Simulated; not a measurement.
# Run report: GeBH5Cl, single-point calculation

System: GeBH5Cl, multiplicity 2.
Method: UKS PBE0-D4/def2-TZVPP.

The geometry is a transition state. The geometry comes from this level: PBE0-D4/def2-TZVP.

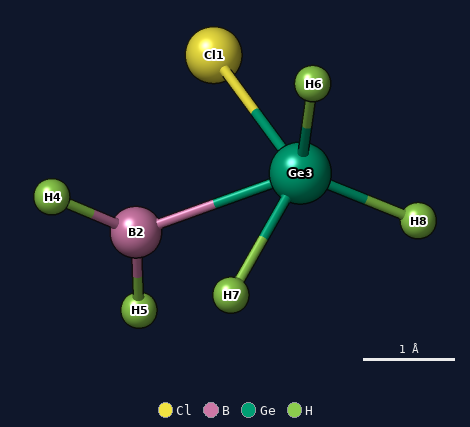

*The structure (ball-and-stick view, seen at a tilt; atoms are numbered from 1 in the order of the input). Sticks mark near contacts.*

Bond lengths as drawn: B–Ge 2.04 Å, B–H 1.19 Å, Cl–Ge 2.41 Å and Ge–H 1.52 to 1.69 Å.

## Input file
```yaml
crystal:
  periodic: [false, false, false]
  atoms:
    - {symbol: Cl, position_ang: [-1.085874, -1.290022, 1.305854]}
    - {symbol: B, position_ang: [-0.861573, 0.046513, -0.704920]}
    - {symbol: Ge, position_ang: [0.775055, 0.030343, 0.516612]}
    - {symbol: H, position_ang: [-0.836595, -0.740054, -1.592929]}
    - {symbol: H, position_ang: [-1.602250, 0.959832, -0.546770]}
    - {symbol: H, position_ang: [1.900635, -0.982423, 0.343908]}
    - {symbol: H, position_ang: [0.731849, 0.902379, -0.930386]}
    - {symbol: H, position_ang: [0.978553, 1.073534, 1.608732]}
basis:
  gaussian: {orbitals: def2-TZVPP}
magnetization: {spin_polarized: true, initial_magnetization: 1}
hamiltonian: {xc: pbe0, dispersion: d4}
output: {orbitals: {seedname: orbitals}}
```

Hardware: 8 threads of AMD EPYC, 31 GiB of memory available, shared host.

Run as:
```bash
dft run in.yaml --threads 8 --pin off --events-out ev --progress --plain --max-ram 19148MiB
```

## What the program printed
```
Functional definition: PBE0
  name "PBE0"
  cite "Adamo & Barone, J. Chem. Phys. 110, 6158 (1999) doi:10.1063/1.478522"
  cite "Perdew, Burke & Ernzerhof, Phys. Rev. Lett. 77, 3865 (1996) doi:10.1103/PhysRevLett.77.3865"
  parent pbe
  parameter a = 0.25
  parameter kappa = 0.804
  parameter beta = 0.06672455060314922
  exchange = (1 - a)*pbe_x(kappa = kappa, mu = beta*pi^2/3) + a*exact_x
  correlation = pbe_c(beta = beta)
1190 factors; their error is unknown
mean field evaluation 1: about -69782.8031 eV, gradient 2.0e1 eV
mean field evaluation 2: about -69782.6540 eV, gradient 2.1e1 eV
mean field evaluation 4: about -69784.6424 eV, gradient 8.4e-1 eV
mean field evaluation 8: about -69784.6477 eV, gradient 4.2e-2 eV
mean field evaluation 16: about -69784.9466 eV, gradient 1.8e-4 eV
mean field -69784.94658638 eV, -2564.5494851136 hartree, gradient 2.2e-5 eV, S^2 0.757592; 0 other end points of the search recorded, 0 dependent functions left out
reference -69784.94661890 eV, -2564.5494863090 hartree; 30, 29 occupied and 161, 162 virtual orbitals, 1190 factors
Total energy: -69785.08102892 eV, -2564.5544257860 hartree
```

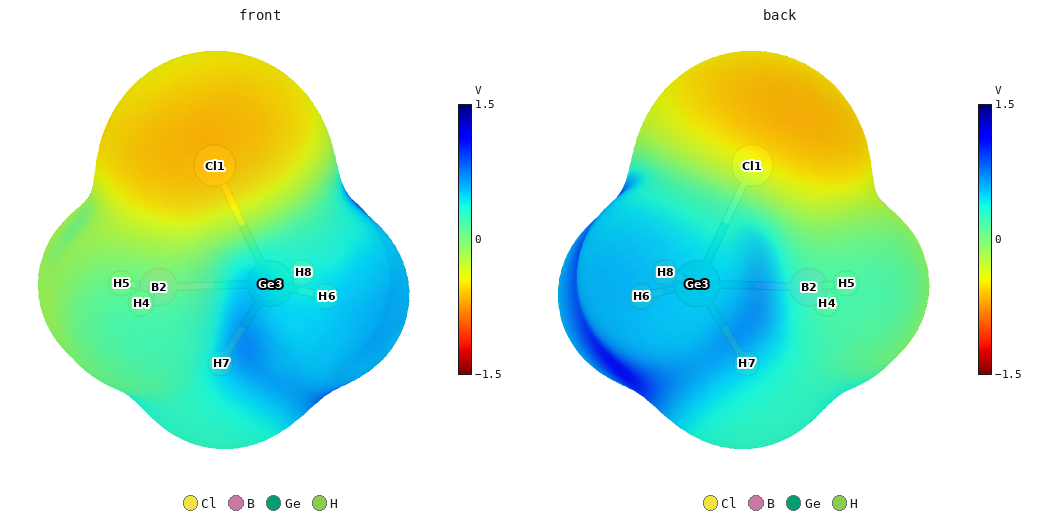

*The molecular electrostatic potential painted on the density surface at 0.001 e/bohr³, seen at a tilt and from behind; the colour scale runs from red (negative) to blue (positive).*

A positive charge is drawn to the negative regions and a negative charge to the positive ones.

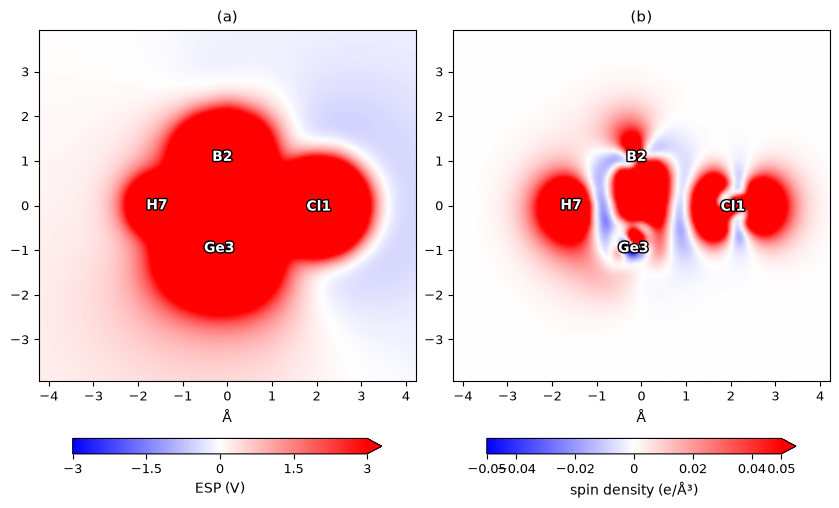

*(a) electrostatic potential; (b) spin density (α minus β) on the plane of atoms Cl1, Ge3 and H7.*

Atoms in the plane: Cl, B, Ge and H. The unpaired spin (1 electron) lies mostly on Cl1 (about 0.3), Ge3 (about 0.2), B2 (about 0.2) and H7 (about 0.2), in electrons by Hirshfeld's partition.

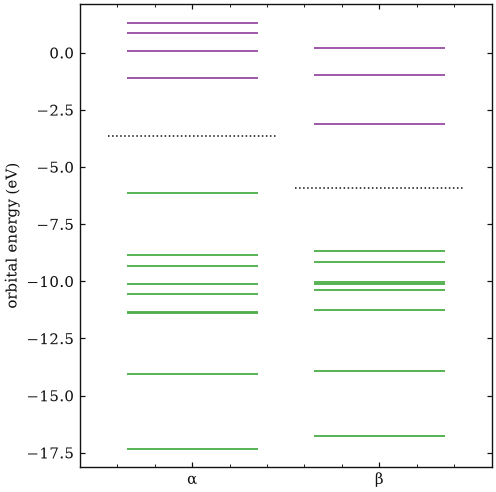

*Orbital energies near the frontier for α and β spins; the dotted line parts filled from empty levels, and levels within 0.02 eV of each other stand side by side.*

α: highest filled −6.15 eV, lowest empty −1.13 eV, 5.02 eV apart; β: highest filled −8.68 eV, lowest empty −3.14 eV, 5.54 eV apart.

## Key numbers

- outcome: converged
- total energy: −69785.0810 eV
- mean-field energy: −69784.9466 eV
- dispersion energy: −0.1344 eV
- ⟨S²⟩: 0.758
- SCF solution under orbital rotations: stable
- HOMO (either spin): −6.15 eV
- LUMO (either spin): −3.14 eV
- wall time: 0.95 s (CPU time 6 s)
- peak memory: 0.61 GiB
